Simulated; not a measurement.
# C₂H₅ClGa radical: one molecule under many settings

Aim: run C₂H₅ClGa radical under a spread of inputs, and see what each costs and gives.

The runs use an electronic-structure code, Gaussian basis; the settings change from run to run.

## (1) The geometry

The geometry comes from an earlier relaxation with PBE0-D4 in a triple-zeta def2 set; it is a stationary point, not always the lowest conformer.

SMILES `[CH2][Ga]([CH3])[Cl]`, 9 atoms, charge 0, spin multiplicity 2.

Atoms are counted from 1 here; the program's logs count them from 0.

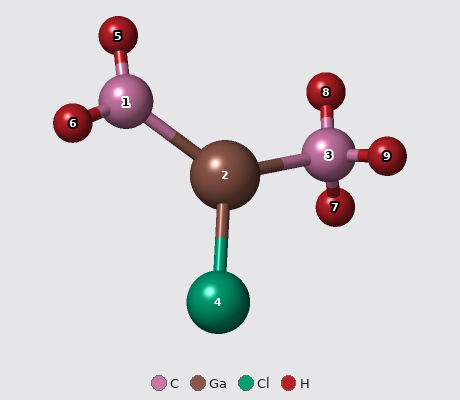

The structure; carbon pink, gallium brown, chlorine teal, hydrogen red; atoms are numbered from 1 in the order of the file.

As a file:

```xyz
9
charge 0, multiplicity 2
C    -1.1099    1.3509   -0.9036
Ga   -0.4760   -0.1815    0.0743
C     1.3323   -0.7517    0.5346
Cl   -2.0705   -1.4709    0.7735
H    -0.4529    2.1052   -1.3280
H    -2.1680    1.5268   -1.0736
H     1.4923   -1.7763    0.1936
H     2.0899   -0.1043    0.0918
H     1.4513   -0.7443    1.6203
```

## (2) CAM-B3LYP/aug-cc-pVDZ

This run has restricted open-shell orbitals, a point charge of 0.50 e beside it, D3(BJ) dispersion.

in.yaml

```yaml
crystal:
  periodic: [false, false, false]
  atoms:
    - {symbol: C, position_ang: [-1.109938, 1.350917, -0.903561]}
    - {symbol: Ga, position_ang: [-0.475989, -0.181541, 0.074318]}
    - {symbol: C, position_ang: [1.332323, -0.751660, 0.534596]}
    - {symbol: Cl, position_ang: [-2.070528, -1.470935, 0.773541]}
    - {symbol: H, position_ang: [-0.452920, 2.105217, -1.328023]}
    - {symbol: H, position_ang: [-2.167951, 1.526778, -1.073599]}
    - {symbol: H, position_ang: [1.492292, -1.776287, 0.193551]}
    - {symbol: H, position_ang: [2.089891, -0.104343, 0.091779]}
    - {symbol: H, position_ang: [1.451322, -0.744346, 1.620300]}
basis:
  gaussian: {orbitals: aug-cc-pVDZ, point_charges: [{charge: 0.50, position_ang: [5.208, -0.755, 0.102]}]}
magnetization: {spin_polarized: false, initial_magnetization: 1}
hamiltonian: {xc: {name: CAM-B3LYP}, dispersion: d3bj}
```

The run is started by

```console
> dft run in.yaml --threads 4 --pin off --events-out ev --progress --plain --max-ram 10444MiB
```

Output:

```text
Functional definition: CAM-B3LYP
  name "CAM-B3LYP"
  cite "Yanai, Tew & Handy, Chem. Phys. Lett. 393, 51 (2004) doi:10.1016/j.cplett.2004.06.011"
  cite "Iikura, Tsuneda, Yanai & Hirao, J. Chem. Phys. 115, 3540 (2001) doi:10.1063/1.1383587"
  cite "Becke, Phys. Rev. A 38, 3098 (1988) doi:10.1103/PhysRevA.38.3098"
  cite "Lee, Yang & Parr, Phys. Rev. B 37, 785 (1988) doi:10.1103/PhysRevB.37.785"
  cite "Vosko, Wilk & Nusair, Can. J. Phys. 58, 1200 (1980) doi:10.1139/p80-159"
  parameter alpha = 0.19
  parameter beta = 0.46
  parameter omega = 0.33/bohr
  parameter ac = 0.81
  # Exact exchange under (alpha + beta erf(omega r))/r, Becke's under what is left of 1/r.
  exchange = (1 - alpha - beta)*b88_x + beta*b88_x_sr(omega) + alpha*exact_x + beta*exact_x_lr(omega)
  correlation = (1 - ac)*vwn5_c + ac*lyp_c
1631 factors; their error is unknown
686 factors; integrals over basis functions are off by at most 1.4e-5 eV
mean field evaluation 1: about -67050.3787 eV, gradient 5.5e1 eV
mean field evaluation 2: about -67050.8088 eV, gradient 5.0e1 eV
mean field evaluation 4: about -67057.8067 eV, gradient 1.5e0 eV
mean field evaluation 8: about -67057.8169 eV, gradient 3.3e-2 eV
mean field evaluation 16: about -67058.0735 eV, gradient 2.2e-5 eV
mean field -67058.07346642 eV, -2464.3387462961 hartree, gradient 2.2e-5 eV, S^2 0.750000; 0 other end points of the search recorded, 0 dependent functions left out
reference -67058.07363033 eV, -2464.3387523199 hartree; 33, 32 occupied and 121, 122 virtual orbitals, 1631 factors
Total energy: -67058.22532198 eV, -2464.3443268850 hartree
```

Run time: 2.9 s. Hardware: 4 threads of Intel Xeon 6975P-C, shared host; peak memory 0.67 GiB.

## (3) CAM-B3LYP/aug-cc-pVTZ

This run has atoms shaken by 0.03 Å.

in.yaml

```yaml
crystal:
  periodic: [false, false, false]
  atoms:
    - {symbol: C, position_ang: [-1.105433, 1.346114, -0.932139]}
    - {symbol: Ga, position_ang: [-0.495463, -0.132699, 0.044352]}
    - {symbol: C, position_ang: [1.376986, -0.736709, 0.554806]}
    - {symbol: Cl, position_ang: [-2.071975, -1.462134, 0.807557]}
    - {symbol: H, position_ang: [-0.492761, 2.131413, -1.334510]}
    - {symbol: H, position_ang: [-2.194288, 1.536950, -1.095124]}
    - {symbol: H, position_ang: [1.492770, -1.759536, 0.242431]}
    - {symbol: H, position_ang: [2.112586, -0.123068, 0.124256]}
    - {symbol: H, position_ang: [1.534020, -0.770711, 1.592293]}
basis:
  gaussian: {orbitals: aug-cc-pVTZ}
magnetization: {spin_polarized: true, initial_magnetization: 1}
hamiltonian: {xc: {name: CAM-B3LYP}}
output: {forces: true}
```

Same command.

Output, cut to the lines that bear on the results:

```text
Functional definition: CAM-B3LYP
  name "CAM-B3LYP"
  cite "Yanai, Tew & Handy, Chem. Phys. Lett. 393, 51 (2004) doi:10.1016/j.cplett.2004.06.011"
  cite "Iikura, Tsuneda, Yanai & Hirao, J. Chem. Phys. 115, 3540 (2001) doi:10.1063/1.1383587"
  cite "Becke, Phys. Rev. A 38, 3098 (1988) doi:10.1103/PhysRevA.38.3098"
  cite "Lee, Yang & Parr, Phys. Rev. B 37, 785 (1988) doi:10.1103/PhysRevB.37.785"
  cite "Vosko, Wilk & Nusair, Can. J. Phys. 58, 1200 (1980) doi:10.1139/p80-159"
[...]
  # Exact exchange under (alpha + beta erf(omega r))/r, Becke's under what is left of 1/r.
[...]
1555 factors; their error is unknown
553 factors; integrals over basis functions are off by at most 3.0e-5 eV
[...]
mean field -67061.00980561 eV, -2464.4466547713 hartree, gradient 5.4e-5 eV, S^2 0.753493; 0 other end points of the search recorded, 0 dependent functions left out
[...]
Total energy: -67061.00996180 eV, -2464.4466605108 hartree
Atom 0 at    -1.105433     1.346114    -0.932139 Å, force    -1.644810     0.749006    -0.470454 eV/Å
Atom 1 at    -0.495463    -0.132699     0.044352 Å, force     1.130622    -1.223728     1.012005 eV/Å
Atom 2 at     1.376986    -0.736709     0.554806 Å, force    -1.985399    -0.229206    -0.803068 eV/Å
Atom 3 at    -2.071975    -1.462134     0.807557 Å, force     0.228313     0.249286    -0.169620 eV/Å
Atom 4 at    -0.492761     2.131413    -1.334510 Å, force     0.301081     0.144955    -0.109437 eV/Å
Atom 5 at    -2.194288     1.536950    -1.095124 Å, force     1.018895    -0.267267     0.159599 eV/Å
Atom 6 at     1.492770    -1.759536     0.242431 Å, force     0.072237    -0.379929    -0.445831 eV/Å
Atom 7 at     2.112586    -0.123068     0.124256 Å, force     0.949151     0.726886    -0.688560 eV/Å
Atom 8 at     1.534020    -0.770711     1.592293 Å, force    -0.070088     0.229998     1.515365 eV/Å
Dipole moment:     0.410880     0.431230    -0.250520 e Å
```

Run time: 9.5 s. Hardware: 4 threads of Intel Xeon 6975P-C, shared host; peak memory 1.8 GiB.

Largest force 2.154 eV/Å, dipole 3.10 D, ⟨S²⟩ 0.753.

## (4) SVWN5/cc-pVTZ-DK

Set apart from the defaults: charge -1, multiplicity 1.

in.yaml

```yaml
crystal:
  periodic: [false, false, false]
  atoms:
    - {symbol: C, position_ang: [-1.109938, 1.350917, -0.903561]}
    - {symbol: Ga, position_ang: [-0.475989, -0.181541, 0.074318]}
    - {symbol: C, position_ang: [1.332323, -0.751660, 0.534596]}
    - {symbol: Cl, position_ang: [-2.070528, -1.470935, 0.773541]}
    - {symbol: H, position_ang: [-0.452920, 2.105217, -1.328023]}
    - {symbol: H, position_ang: [-2.167951, 1.526778, -1.073599]}
    - {symbol: H, position_ang: [1.492292, -1.776287, 0.193551]}
    - {symbol: H, position_ang: [2.089891, -0.104343, 0.091779]}
    - {symbol: H, position_ang: [1.451322, -0.744346, 1.620300]}
basis:
  gaussian: {orbitals: cc-pVTZ-DK}
total_charge: -1
hamiltonian: {xc: {name: SVWN5}}
output: {forces: true}
```

Same command.

Output, cut to the lines that bear on the results:

```text
Functional definition: SVWN5
  name "SVWN5"
  cite "Dirac, Proc. Camb. Phil. Soc. 26, 376 (1930) doi:10.1017/S0305004100016108"
  cite "Slater, Phys. Rev. 81, 385 (1951) doi:10.1103/PhysRev.81.385"
  cite "Vosko, Wilk & Nusair, Can. J. Phys. 58, 1200 (1980) doi:10.1139/p80-159"
[...]
1278 factors; their error is unknown
[...]
mean field -67469.57812281 eV, -2479.4612634908 hartree, gradient 7.5e-5 eV, S^2 0.000000; 0 other end points of the search recorded, 0 dependent functions left out
[...]
reference -67469.57816512 eV, -2479.4612650455 hartree; 33, 33 occupied and 174, 174 virtual orbitals, 1278 factors
Total energy: -67469.57816512 eV, -2479.4612650455 hartree
Relativity: scalar
Atom 0 at    -1.109938     1.350917    -0.903561 Å, force     0.796935    -1.812555     1.159434 eV/Å
Atom 1 at    -0.475989    -0.181541     0.074318 Å, force    -0.359382     2.707657    -1.695814 eV/Å
Atom 2 at     1.332323    -0.751660     0.534596 Å, force    -0.363882    -0.228388     0.158374 eV/Å
Atom 3 at    -2.070528    -1.470935     0.773541 Å, force    -0.389617    -0.641092     0.372964 eV/Å
Atom 4 at    -0.452920     2.105217    -1.328023 Å, force     0.335673     0.128193    -0.061806 eV/Å
Atom 5 at    -2.167951     1.526778    -1.073599 Å, force    -0.331137    -0.085824     0.034380 eV/Å
Atom 6 at     1.492292    -1.776287     0.193551 Å, force     0.112157    -0.292769    -0.098416 eV/Å
Atom 7 at     2.089891    -0.104343     0.091779 Å, force     0.107324     0.230587    -0.169248 eV/Å
Atom 8 at     1.451322    -0.744346     1.620300 Å, force     0.091929    -0.005808     0.300132 eV/Å
Dipole moment:     0.480212    -0.414758     0.284591 e Å
```

It took 1 s on 4 threads of Intel Xeon 6975P-C, shared host.

Largest force 3.215 eV/Å.

## (5) BHLYP/6-31G

Set apart from the defaults: restricted open-shell orbitals.

in.yaml, as its differences from that of step 4:

```diff
@@ -13,5 +13,5 @@
 basis:
-  gaussian: {orbitals: cc-pVTZ-DK}
-total_charge: -1
-hamiltonian: {xc: {name: SVWN5}}
+  gaussian: {orbitals: 6-31G}
+magnetization: {spin_polarized: false, initial_magnetization: 1}
+hamiltonian: {xc: {name: BHLYP}}
 output: {forces: true}
```

The command is unchanged.

Output, cut to the lines that bear on the results:

```text
Functional definition: BHLYP
  name "BHLYP"
  cite "Becke, J. Chem. Phys. 98, 1372 (1993) doi:10.1063/1.464304"
  cite "Becke, Phys. Rev. A 38, 3098 (1988) doi:10.1103/PhysRevA.38.3098"
  cite "Lee, Yang & Parr, Phys. Rev. B 37, 785 (1988) doi:10.1103/PhysRevB.37.785"
[...]
807 factors; integrals over basis functions are off by at most 2.6e-4 eV
[...]
mean field -67044.08366929 eV, -2463.8246307345 hartree, gradient 2.2e-5 eV, S^2 0.750000; 0 other end points of the search recorded, 0 dependent functions left out
[...]
reference -67044.08384879 eV, -2463.8246373308 hartree; 33, 32 occupied and 37, 38 virtual orbitals, 807 factors
Total energy: -67044.08384879 eV, -2463.8246373308 hartree
Atom 0 at    -1.109938     1.350917    -0.903561 Å, force    -0.054540     0.065677    -0.043026 eV/Å
Atom 1 at    -0.475989    -0.181541     0.074318 Å, force     0.804810     0.740020    -0.416740 eV/Å
Atom 2 at     1.332323    -0.751660     0.534596 Å, force    -0.033409    -0.039010     0.039592 eV/Å
Atom 3 at    -2.070528    -1.470935     0.773541 Å, force    -0.731259    -0.589849     0.321490 eV/Å
Atom 4 at    -0.452920     2.105217    -1.328023 Å, force    -0.112442    -0.180137     0.103641 eV/Å
Atom 5 at    -2.167951     1.526778    -1.073599 Å, force     0.217488    -0.047145     0.042029 eV/Å
Atom 6 at     1.492292    -1.776287     0.193551 Å, force     0.019835     0.172305     0.058611 eV/Å
Atom 7 at     2.089891    -0.104343     0.091779 Å, force    -0.136964    -0.113689     0.072366 eV/Å
Atom 8 at     1.451322    -0.744346     1.620300 Å, force     0.026480    -0.008171    -0.177963 eV/Å
Dipole moment:     0.552002     0.473081    -0.256671 e Å
```

It took 1.1 s on 4 threads of Intel Xeon 6975P-C, shared host.

Largest force 1.170 eV/Å, dipole 3.70 D.

## (6) PBE-QIDH/def2-TZVPP

Options: atoms shaken by 0.15 Å.

in.yaml

```yaml
crystal:
  periodic: [false, false, false]
  atoms:
    - {symbol: C, position_ang: [-1.242581, 1.476780, -0.884519]}
    - {symbol: Ga, position_ang: [-0.410780, -0.010221, -0.047975]}
    - {symbol: C, position_ang: [1.322436, -0.965667, 0.705595]}
    - {symbol: Cl, position_ang: [-2.230324, -1.687622, 0.666205]}
    - {symbol: H, position_ang: [-0.297335, 2.094639, -1.589865]}
    - {symbol: H, position_ang: [-2.328321, 1.502448, -1.171945]}
    - {symbol: H, position_ang: [1.472875, -1.857505, 0.381164]}
    - {symbol: H, position_ang: [2.129246, 0.104993, 0.150650]}
    - {symbol: H, position_ang: [1.464496, -0.940190, 1.444557]}
basis:
  gaussian: {orbitals: def2-TZVPP}
magnetization: {spin_polarized: true, initial_magnetization: 1}
hamiltonian: {xc: {name: PBE-QIDH}}
output: {forces: true}
```

Same command.

Output, cut to the lines that bear on the results:

```text
Functional definition: PBE-QIDH
  name "PBE-QIDH"
  cite "Brémond, Sancho-García, Pérez-Jiménez & Adamo, J. Chem. Phys. 141, 031101 (2014) doi:10.1063/1.4890314"
  cite "Perdew, Burke & Ernzerhof, Phys. Rev. Lett. 77, 3865 (1996) doi:10.1103/PhysRevLett.77.3865"
[...]
1315 factors; integrals over basis functions are off by at most 1.0e-3 eV
[...]
mean field -67017.03007769 eV, -2462.8304295807 hartree, gradient 5.9e-6 eV, S^2 0.760119; 0 other end points of the search recorded, 0 dependent functions left out
16 core orbitals not correlated: weight in the atoms' cores, before any rotation towards them, 1.000 or more for the frozen orbitals, at most 0.000 for the correlated occupied ones
reference -67017.03009109 eV, -2462.8304300729 hartree; 17, 16 occupied and 189, 190 virtual orbitals, 1315 factors
second order -22.64082770 eV of doubles, -0.00000000 eV of singles
[...]
Total energy: -67024.57703365 eV, -2463.1077750967 hartree
Atom 0 at    -1.242581     1.476780    -0.884519 Å, force     2.683179     1.499731    -2.753214 eV/Å
Atom 1 at    -0.410780    -0.010221    -0.047975 Å, force    -0.612416    -3.509065     2.462139 eV/Å
Atom 2 at     1.322436    -0.965667     0.705595 Å, force    -6.142473     8.863288   -32.798701 eV/Å
Atom 3 at    -2.230324    -1.687622     0.666205 Å, force     1.545817     1.589567    -0.759973 eV/Å
Atom 4 at    -0.297335     2.094639    -1.589865 Å, force    -3.729697    -1.585924     2.138341 eV/Å
Atom 5 at    -2.328321     1.502448    -1.171945 Å, force     1.517041     0.300212     0.238411 eV/Å
Atom 6 at     1.472875    -1.857505     0.381164 Å, force     1.053348    -5.239939    -3.161660 eV/Å
Atom 7 at     2.129246     0.104993     0.150650 Å, force    -1.887458    -3.964701     1.603019 eV/Å
Atom 8 at     1.464496    -0.940190     1.444557 Å, force     5.572659     2.046830    33.031639 eV/Å
Dipole moment:     0.776729     0.789242    -0.422945 e Å
```

Wall time 11 s (4 threads of Intel Xeon 6975P-C, shared host); peak memory 1.1 GiB.

Largest force 34.526 eV/Å, dipole 5.69 D, ⟨S²⟩ 0.760.

[end of part 1 of 2]
